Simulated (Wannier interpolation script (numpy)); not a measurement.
# Anomalous Hall conductivity of FePt as the cell is strained

Tetraferroplatinum (FePt), tetragonal, space group P4/mmm (No. 123), with a = 2.724 Å and c = 3.720 Å. The sum runs over 90 × 90 × 72 k-points of a Wannier model, built from a PBE run with spin–orbit coupling in Quantum ESPRESSO on 5 × 5 × 4 points, with Fermi occupations at 300 K. Counted along the magnetisation. The other runs scale all edges of this cell.

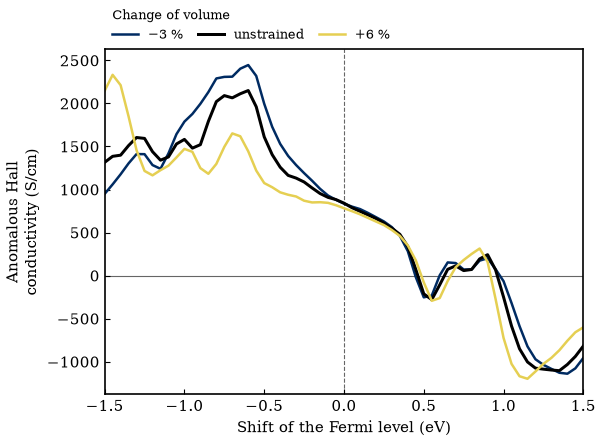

| change of volume | cell volume (Å³) | spin moment (μB a cell) | anomalous Hall conductivity at the Fermi level (S/cm) |
| --- | --- | --- | --- |
| −3 % | 26.77 | 3.27 | 837 |
| unstrained | 27.59 | 3.33 | 842 |
| +6 % | 29.25 | 3.42 | 782 |

At the Fermi level the anomalous Hall conductivity stays within 782 to 842 S/cm over the series. Each curve has its own Fermi level as zero. This is the intrinsic part alone; skew scattering and side jump are left out.

Values given without a source come from calculations.

Wall times in the study that this comes from, which may hold more runs than are used here (PBE, spin-orbit, FePt, 2 atoms, cutoff 1047.6 eV), on shared hosts:

| program | run | k-mesh | hardware | runs | wall time |
| --- | --- | --- | --- | --- | --- |
| Quantum ESPRESSO's pw.x | SCF | 8×8×6 | 4 MPI ranks of Intel Xeon at 2.70GHz | 3 | 58 s to 1.7 min each |
| Quantum ESPRESSO's pw.x | states at fixed density | 5×5×4 | 4 MPI ranks of Intel Xeon at 2.70GHz | 3 | 1.9 to 2.7 min each |
| Wannier interpolation script | sums over meshes up to 90×90×72 | 5×5×4 | 4 threads of Intel Xeon at 2.70GHz | 3 | 2.1 to 2.4 min each |

Each time is that of one step. Some steps read the files of earlier runs, which need not all be listed here.
